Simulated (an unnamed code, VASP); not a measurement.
## Cross-check of PtSe2 between VASP and the unnamed code

Aim: how closely do two programs agree when they are given the same cell, functional and k mesh? The structure shown is the end of the VASP relaxation below.

Program: the unnamed code. Level of theory: plane waves, with VASP 6.6.1 beside it; single point at r2SCAN. Results are calculated unless marked as measured.

## 1. The structure

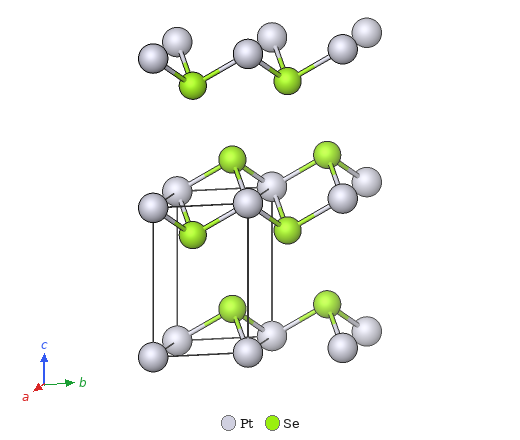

The cell as given, slightly off an axis (platinum light grey, selenium green). 1×2×2 cells are drawn. Bonds to atoms that aren't drawn are left out. Some periodic images of atoms are drawn too.

## 2. VASP: relaxation, r2SCAN

This run makes the geometry at which the two programs are then compared.

Lines of VASP's logs that name or quote its potential files are left out.

INCAR reads:

```
SYSTEM = PtSe2
PREC = Accurate
ENCUT = 500
EDIFF = 1E-06
NELM = 100
ISMEAR = 1
SIGMA = 0.15
LREAL = .FALSE.
ALGO = Normal
METAGGA = R2SCAN
LASPH = .TRUE.
NBANDS = 17
LORBIT = 11
LWAVE = .FALSE.
LCHARG = .FALSE.
KPAR = 4
IBRION = 2
NSW = 30
ISIF = 4
EDIFFG = -0.01
```

POSCAR reads:

```
PtSe2
1.0
    3.7001570003      0.0000000000      0.0000000000
   -1.8500785001      3.2044299603      0.0000000000
    0.0000000000      0.0000000000      5.7768434782
Pt Se
1 2
Direct
    0.0000000000      0.0000000000      0.0000000000
    0.6666666667      0.3333333333      0.7741807611
    0.3333333333      0.6666666667      0.2258192389
```

KPOINTS reads:

```
Automatic mesh
0
Gamma
12 12 8
0 0 0
```

Potentials, in the order of the species: Pt and Se (PBE family, release 64).

Started as:

```sh
$ mpirun -np 4 vasp_std
```

Numbers of over 12 decimals in the logs are rounded to 6 here.

Output:

```text
[banner, memory and clock lines left out]
running    4 mpi-ranks, on    1 nodes
 distrk:  each k-point on    1 cores,    4 groups
 distr:  one band on    1 cores,    1 groups

 POSCAR found type information on POSCAR PtSe
 POSCAR found :  2 types and       3 ions
|                                                                             |
|               ----> ADVICE to this user running VASP <----                  |
|                                                                             |
|     You enforced a specific xc type in the INCAR file but a different       |
|     [... a line on the potential file left out ...]
|     I HOPE YOU KNOW WHAT YOU ARE DOING!                                     |
|                                                                             |

 LDA part: xc-table for (None), standard interpolation
 POSCAR, INCAR and KPOINTS ok, starting setup
 FFT: planning ... GRIDC
 FFT: planning ... GRID_SOFT
 FFT: planning ... GRID
 WAVECAR not read
 entering main loop
       N       E                     dE             d eps       ncg     rms          rms(c)
DAV:   1     0.416382161795E+02    0.41638E+02   -0.99585E+03  4494   0.112E+03
DAV:   2    -0.824128240131E+02   -0.12405E+03   -0.12032E+03  5552   0.216E+02
DAV:   3    -0.875716134014E+02   -0.51588E+01   -0.51326E+01  5476   0.462E+01
DAV:   4    -0.876115159574E+02   -0.39903E-01   -0.39888E-01  5551   0.438E+00
DAV:   5    -0.876120651626E+02   -0.54921E-03   -0.54918E-03  5666   0.483E-01    0.133E+01
DAV:   6    -0.817916043571E+02    0.58205E+01   -0.81290E+00  4725   0.273E+01    0.876E+00
DAV:   7    -0.814693785555E+02    0.32223E+00   -0.12333E+00  4599   0.118E+01    0.431E+00
DAV:   8    -0.815012753921E+02   -0.31897E-01   -0.12464E-01  4897   0.260E+00    0.115E+00
DAV:   9    -0.814911176023E+02    0.10158E-01   -0.34217E-02  4885   0.205E+00    0.201E-01
DAV:  10    -0.814918936341E+02   -0.77603E-03   -0.49671E-03  5444   0.493E-01    0.913E-02
DAV:  11    -0.814919294049E+02   -0.35771E-04   -0.15443E-04  5003   0.105E-01    0.486E-02
DAV:  12    -0.814919195653E+02    0.98396E-05   -0.19840E-05  5630   0.291E-02    0.569E-03
DAV:  13    -0.814919198126E+02   -0.24732E-06   -0.40433E-07  3605   0.530E-03
   1 F= -.81491920E+02 E0= -.81492150E+02  d E =-.814919E+02
[...]
2 F= -.81495294E+02 E0= -.81495511E+02  d E =-.337396E-02
[...]
3 F= -.81496455E+02 E0= -.81496659E+02  d E =-.453516E-02
[...]
4 F= -.81496475E+02 E0= -.81496681E+02  d E =-.455557E-02
[...]
5 F= -.81496865E+02 E0= -.81497063E+02  d E =-.389751E-03
 trial-energy change:   -0.000390  1 .order   -0.000370   -0.000489   -0.000250
 step:   1.9182(harm=  2.4826)  dis= 0.00072  next Energy=   -81.496942 (dE=-0.467E-03)
 bond charge predicted
       N       E                     dE             d eps       ncg     rms          rms(c)
DAV:   1    -0.814972603018E+02   -0.39581E-03   -0.17901E-02  4540   0.880E-01    0.898E-02
DAV:   2    -0.814970002721E+02    0.26003E-03   -0.65881E-04  4783   0.216E-01    0.457E-02
DAV:   3    -0.814969666355E+02    0.33637E-04   -0.11620E-04  5268   0.889E-02    0.225E-02
DAV:   4    -0.814969603753E+02    0.62602E-05   -0.40042E-05  5050   0.445E-02    0.103E-02
DAV:   5    -0.814969615921E+02   -0.12168E-05   -0.45000E-06  5099   0.155E-02    0.388E-03
DAV:   6    -0.814969618681E+02   -0.27604E-06   -0.38142E-07  2406   0.439E-03
   6 F= -.81496962E+02 E0= -.81497156E+02  d E =-.486483E-03
 curvature:  -1.09 expect dE=-0.124E-04 dE for cont linesearch -0.123E-04
 trial: gam=-0.13533 g(F)=  0.421E-06 g(S)=  0.109E-04 ort = 0.706E-04 (trialstep = 0.135E+01)
 search vector abs. value=  0.337E-06
 reached required accuracy - stopping structural energy minimisation
```

OUTCAR, selected parts (step 2):

```text
ion  position               nearest neighbor table
   1  0.000  0.000  0.000-   2 2.50   3 2.50   2 2.50   3 2.50   2 2.50   3 2.50
   2  0.667  0.333  0.774-   1 2.50   1 2.50   1 2.50
   3  0.333  0.667  0.226-   1 2.50   1 2.50   1 2.50

  LATTYP: Found a hexagonal cell.
 ALAT       =     3.7001570003
 C/A-ratio  =     1.5612428007

 Subroutine GETGRP returns: Found 12 space group operations
 (whereof 12 operations were pure point group operations)

The static configuration has the point symmetry D_3d.

 Found    131 irreducible k-points:

   k-points           NKPTS =    131   k-points in BZ     NKDIM =    131   number of bands    NBANDS=     17

   dimension x,y,z NGX =    28 NGY =   28 NGZ =   42
   dimension x,y,z NGXF=    56 NGYF=   56 NGZF=   84

   ENCUT  =  500.0 eV  36.75 Ry    6.06 a.u.   6.75  6.75 10.53*2*pi/ulx,y,z

   NELECT =      22.0000    total number of electrons

 k-points in reciprocal lattice and weights: Automatic mesh
   0.00000000  0.00000000  0.00000000       0.001
   0.08333333  0.00000000  0.00000000       0.005
   0.16666667 -0.00000000  0.00000000       0.005
   0.25000000 -0.00000000  0.00000000       0.005
   0.33333333  0.00000000  0.00000000       0.005
   0.41666667  0.00000000  0.00000000       0.005
   0.50000000 -0.00000000  0.00000000       0.003
   0.08333333  0.08333333  0.00000000       0.005
   0.16666667  0.08333333  0.00000000       0.010
[...]
0.33333333  0.25000000  0.50000000       0.010
   0.33333333  0.33333333  0.50000000       0.002

 average (electrostatic) potential at core
       1 -75.5591       2 -58.4560       3 -58.4560

 E-fermi :   4.6600

 k-point     1 :       0.0000    0.0000    0.0000
  band No.  band energies     occupation
    ...
      7       0.8574      2.00000
      8       2.2741      2.00000
      9       3.8833      2.00000
     10       3.8833      2.00000
     11       4.5751      1.80865
     12       6.8342     -0.00000
     13       6.8342     -0.00000
     14       9.3565      0.00000
     15       9.6549      0.00000
     16      12.8379      0.00000
    ...

 k-point     2 :       0.0833    0.0000    0.0000
  band No.  band energies     occupation
    ...
      7       0.8001      2.00000
      8       2.1268      2.00000
      9       3.6536      2.00000
     10       3.8609      2.00000
     11       4.5922      1.68566
     12       6.4454     -0.00000
     13       6.7680     -0.00000
     14       9.7950      0.00000
     15      10.1750      0.00000
     16      12.5018      0.00000
    ...

 k-point     3 :       0.1667   -0.0000    0.0000
  band No.  band energies     occupation
    ...
      7       0.6788      2.00000
      8       1.7635      2.00000
      9       3.2861      2.00000
     10       3.7202      2.00000
     11       4.3814      2.02464
     12       5.9914     -0.00000
     13       6.6797     -0.00000
     14      10.5724      0.00000
     15      10.8641      0.00000
     16      12.3987      0.00000
    ...

  Total        0.1012114      0.1012114      0.0692729      0.0000000      0.0000000     -0.0000000
  in kB        2.3674372      2.3674372      1.6203631      0.0000000      0.0000000     -0.0000000
  external PRESSURE =       2.1184125 kB  Pullay stress =       0.0000000 kB

  energy-cutoff  :      500.00
  volume of cell :       68.50
      direct lattice vectors                 reciprocal lattice vectors
     3.718360538  0.000000000  0.000000000     0.268935728  0.155270115  0.000000000
    -1.859180269  3.220194686 -0.000000000    -0.000000000  0.310540230  0.000000000
    -0.000000000 -0.000000000  5.720419912    -0.000000000  0.000000000  0.174812342

 POSITION                                       TOTAL-FORCE (eV/Angst)
 -----------------------------------------------------------------------------------
      0.00000     -0.00000      0.00000         0.000000     -0.000000      0.000000
      1.85918      1.07340      4.40981        -0.000000     -0.000000      0.002090
     -0.00000      2.14680      1.31061         0.000000      0.000000     -0.002090
 -----------------------------------------------------------------------------------
    total drift:                               -0.000000     -0.000000     -0.000000

  FREE ENERGIE OF THE ION-ELECTRON SYSTEM (eV)
  ---------------------------------------------------
  free  energy   TOTEN  =       -81.4969618681 eV

  energy  without entropy=      -81.4975452635  energy(sigma->0) =      -81.49715633

 reached required accuracy - stopping structural energy minimisation

 total charge
# of ion       s       p       d       tot
------------------------------------------
    1        0.670   0.697   7.977   9.344
    2        1.478   2.287   0.059   3.825
    3        1.478   2.287   0.059   3.825
--------------------------------------------------
tot          3.626   5.272   8.095  16.993

[... 3 further parts left out ...]
```

CONTCAR:

```
PtSe2
   1.00000000000000
     3.7183605381238096    0.0000000000021336    0.0000000000000001
    -1.8591802690098107    3.2201946864969955   -0.0000000000000000
    -0.0000000000000000   -0.0000000000000001    5.7204199116935310
  Pt              Se
     1     2
Direct
     0.0000000000000000    0.0000000000000000    0.0000000000000000
     0.6666666667000030    0.3333333332999970    0.7708884678713598
     0.3333333332999970    0.6666666667000030    0.2291115321286404
```

## 3. The unnamed code: single point, r2SCAN

The unnamed code runs on its default PAW (the set named soft_2) files.

The same cell, functional, mesh and smearing now go to the unnamed code, which takes its cutoff from its data sets.

input.yaml reads:

```yaml
crystal:
  lattice:
    - [3.71836054, 0.0, 0.0]
    - [-1.85918027, 3.22019469, 0.0]
    - [0.0, 0.0, 5.72041991]
  atoms:
    - { symbol: Pt, position: [0.0, 0.0, 0.0] }
    - { symbol: Se, position: [0.66666667, 0.33333333, 0.77088847] }
    - { symbol: Se, position: [0.33333333, 0.66666667, 0.22911153] }
hamiltonian:
  xc: r2scan
  pseudopotentials: { kind: paw }
kpoints:
  mp_grid: { grid: [12, 12, 8] }
scf:
  occupations: { method: methfessel_paxton, width: 0.15 }
  n_extra_bands: 4
output:
  forces: true
  stress: true
  eigenvalues: true
```

Started as:

```sh
$ dft run input.yaml --threads 2 --pin off --max-ram 4608MiB --backend cpu --events-out ev --progress --plain --runs-dir out
```

Output:

```text
scf.n_extra_bands = 4 over 25 filled bands (N_el = 50.0): the run solves 29 bands
Engine: dft, x86_64-unknown-linux-gnu
Pseudopotentials: kind: paw
Pseudopotential: Pt, paw, valence charge 18, recommended cutoff 500 eV (meta_gga), Pt.paw
Pseudopotential: Se, paw, valence charge 16, recommended cutoff 500 eV (meta_gga), Se.paw
Functional definition: r2SCAN
  parameter k0 = 0.174
  parameter k1 = 0.065
  parameter a1 = 4.9479
  exchange = r2scan_x(k0 = k0, k1 = k1, a1 = a1)
  correlation = r2scan_c
Crystal: 3 atoms, lattice volume = 68.495 Å³
Basis set: ecut = 500 eV, 1725 PW (Γ), exchange–correlation on 120×120×180 points (64 copies of the dense FFT grid, shifted against one another)
Bands: 29, of which v1, the nominal top of the filled ones, is band 25 counted from 1 (24 counted from 0)
Symmetry: 12 space group operations
Space group: P-3m1 (ITA 164), of the structure as read, at distance tolerance 4.1e-5 Å
k-points: 131 of 1152
Non-local potential: Pt, projectors of the file, l = 0: 3, l = 1: 2, l = 2: 2, l = 3: 1
Non-local potential: Se, projectors of the file, l = 0: 2, l = 1: 2, l = 2: 3, l = 3: 1
PAW form: soft (Blöchl's): semilocal exchange-correlation on the pseudo side does not see the compensation charge
PAW frozen core: Pt, regenerated for the run's functional (the file was generated under x = pbe(κ = 0.804, μ = 0.219515), c = pbe(β = 0.066725))
PAW frozen core: Se, regenerated for the run's functional (the file was generated under x = pbe(κ = 0.804, μ = 0.219515), c = pbe(β = 0.066725))
PAW one-centre angular grid: Pt, 590 points (default); XC on 160 Gauss nodes
PAW one-centre angular grid: Se, 590 points (default); XC on 160 Gauss nodes
Initial density: superposition of atomic densities (neutral atoms: chi_scale 0, normalization atom), corrected by the library's trained network
Initial wavefunctions: pseudopotential atomic-orbital guess
Functional: x = r2scan, c = r2scan; τ floored in thin density (d = 2e-4 eV/Å³)
SCF iter   1: F=—  HF=-23494.379603 eV  |F-HF|=—  |Δ(HF+E_count)|=         —  Δρ=6.16e-3  dr2=1.14e-2  dr2_τ=5.92e-2  ethr=1.77e-3  ⟨swp⟩=5.3  Hψ=14120  notcnv=0
preconditioner: auto → Resta (q_TF=auto, 2.589 Å⁻¹)  ε∞=5.8  [insulator: Δε(μ)=0.500 eV  Ē_g=9.570 eV  σ=0.150 eV  W_gap=1.04  n_scr=22 (ndim 8)  ℏωp=21.0 eV  f_vac=0.114  D(μ)=-0.02/eV (n_scr^D=0)  ε∞_Penn≈5.8]
SCF iter   2: F=—  HF=-23494.413152 eV  |F-HF|=—  |Δ(HF+E_count)|=   3.35e-2  S|Δr|=    0.00e0  Δρ=3.95e-3  dr2=4.64e-3  dr2_τ=4.08e-4  ethr=2.29e-5  ⟨swp⟩=2.0  Hψ=7782  notcnv=0
SCF iter   3: F=—  HF=-23494.414185 eV  |F-HF|=—  |Δ(HF+E_count)|=   1.03e-3  S|Δr|=    0.00e0  Δρ=1.18e-3  dr2=7.63e-4  dr2_τ=1.07e-4  ethr=9.27e-6  ⟨swp⟩=2.1  Hψ=4265  notcnv=0
SCF iter   4: F=—  HF=-23494.414308 eV  |F-HF|=—  |Δ(HF+E_count)|=   1.23e-4  S|Δr|=    0.00e0  Δρ=3.19e-4  dr2=9.89e-5  dr2_τ=1.73e-5  ethr=1.53e-6  ⟨swp⟩=2.0  Hψ=5195  notcnv=0
SCF iter   5: F=—  HF=-23494.414315 eV  |F-HF|=—  |Δ(HF+E_count)|=   6.66e-6  S|Δr|=    0.00e0  Δρ=1.81e-4  dr2=1.49e-5  dr2_τ=1.09e-6  ethr=1.98e-7  ⟨swp⟩=2.0  Hψ=6469  notcnv=0
SCF iter   6: F=—  HF=-23494.414318 eV  |F-HF|=—  |Δ(HF+E_count)|=   3.16e-6  S|Δr|=    0.00e0  Δρ=3.13e-5  dr2=7.44e-7  dr2_τ=5.38e-8  ethr=2.97e-8  ⟨swp⟩=3.0  Hψ=6529  notcnv=0
SCF iter   7: F=-23494.414318 eV  HF=-23494.414318 eV  |F-HF|=1.77e-8  |Δ(HF+E_count)|=   4.52e-7  S|Δr|=    0.00e0  Δρ=6.32e-6  dr2=2.66e-8  dr2_τ=1.23e-9  ethr=2.00e-10  ⟨swp⟩=3.0  Hψ=15853  notcnv=0
SCF 1 converged in 7 iterations: F = -23494.414318 eV  dr2 = 2.66e-8
  greatest PAW one-centre occupation: 1.000 electrons in one spin orbital (limit 2), on the Pt atom at site 0 (counted from 0), in its partial waves of l = 0
SCF converged after 7 iterations
Stability not checked: this state was not tested for a lower state beside it, because cold or Methfessel-Paxton smearing, or corrected tetrahedra, fill the levels in a way that the test cannot read (fill_not_monotonic; see scf.lower_state_search)
Free energy (F): -23494.414318 eV
Harris-Foulkes:  -23494.414318 eV  (|F-HF|=1.77e-8)
Internal energy: -23494.414559 eV  (E = F + TS)
E sigma→0 (E₀):  -23494.414379 eV
Entropy (-TS):   0.000241 eV (0.080 meV/atom)
Fermi energy:    10.874553 eV
Step filling:    the computed levels leave a gap of 0.5254 eV = 3.5 smearing widths at the electron count; against every level under it full and every level over it empty, smearing changes F+E_penalty+E_count by +0.031 meV and its σ→0 estimate by -0.029 meV
--- Per-component energies (eV) ---
  E_band       = -1103.282889
  E_kinetic    = 873.537948
  E_local      = -7741.029683  (includes V_loc(G=0)·N_el)
  E_nonlocal   = -988.037942
  E_hartree    = 3577.673825
  E_xc         = -446.392848
  E_vxc        = -548.900899  (∫ρ·V_xc dr)
  E_paw        = -13330.976939  (= ΣΔE_a)
  E_vpaw       = 113.700818  (= ΣTr[D̂ρ^β])
  E_aug_tail   = -0.000270  (compensation charges beyond the density's cutoff)
  E_vtau       = 32.103545  (kinetic-family band-sum trace: ∫τ·v_τ [+ j·A + Jᵃ·Aᵃ] dr)
  E_ewald      = -5435.427615
  E_core_change = -3.761035  (= ΣΔE_core)
  E_smearing   = 0.000241  (= −TS)
  E_closure    = 0.000000  (closes the sum)
  Σ components = -23494.414318   (vs F -23494.414318, Δ=0.00e0)
--- Forces (eV/Å), atoms counted from 1 ---
  atom   1  Pt    -0.00000000     0.00000000     0.00000000
  atom   2  Se     0.00000000     0.00000000     0.01322289
  atom   3  Se     0.00000000    -0.00000000    -0.01322289
  max |Σ_I F_I| component: 4.05e-18 eV/Å
--- Stress (GPa, compression-positive) ---
        0.147573       0.000000       0.000000
        0.000000       0.147573       0.000000
        0.000000       0.000000       0.142551
  P = ⅓ Tr σ = 0.1459 GPa (1.459 kbar)
--- Band table (eV; the first three rows and the last of 131) ---
  k-point 0: bands = [... 21 lower, 8.2844, 9.9037, 9.9037, 10.5948, 12.8623, 12.8623, 15.3978, 15.6814]
  k-point 1: bands = [... 21 lower, 8.2855, 9.8804, 9.8804, 10.3457, 12.9081, 12.9081, 15.5871, 15.8209]
  k-point 2: bands = [... 21 lower, 8.2884, 9.7808, 9.8261, 9.8261, 13.0186, 13.0186, 15.8256, 16.3614]
  k-point 130: bands = [... 21 lower, 7.1921, 7.2161, 8.5858, 8.5858, 12.4910, 12.4910, 17.3549, 18.2488]
```

Run time: 8.7 s. Hardware: 2 threads of Intel Xeon Platinum 8488C (Sapphire Rapids), shared host; peak memory 0.73 GiB.

The column dr2 measures how far the density is from self-consistency, as an energy; F and HF (Harris–Foulkes) agree once it is small.

The run ends at a pressure of 0.15 GPa, with forces up to 0.013 eV/Å.

## 4. Comparison

Known differences besides the PAW data sets themselves: VASP keeps PBE cores, the unnamed code makes them for the functional; the data sets hold 50 valence electrons in the unnamed code (default PAW (the set named soft_2) files) and 22 in VASP. Total energies have different zeros and are not compared.

Compared:

```csv
quantity,unnamed code,VASP,difference
pressure (GPa),0.15,0.21,-0.07
gap on the k mesh (eV),0.525,0.515,+0.011
```

At this near-relaxed geometry the largest component of a force difference is 11 meV/Å. The unnamed code's pressure holds a Pulay correction of 0.02 GPa; VASP's holds none.

## 5. Further runs

An all-electron run, which needs no data sets, serves as referee.

```csv
run,difference in gap on the k mesh (eV)
as above,0.011
The unnamed code's all-electron LAPW method,0.014
```

The further unnamed-code run took 63 s on 2 threads of Intel Xeon Platinum 8488C (Sapphire Rapids), shared host.

(Part 1 of 2 ends here.)

[Lines on the potential files, build, host, timing and source positions are cut from VASP's logs without a mark.]

[Logs are printed without paths, hosts, clocks, repeated set-up lines and the standing remarks that a program may print on its own settings, such as how far it seeks lower states.]

[Hosts, paths, dates, database ids (printed as entryN), source tags and the programs' standing remarks are cut or masked in the printed files.]
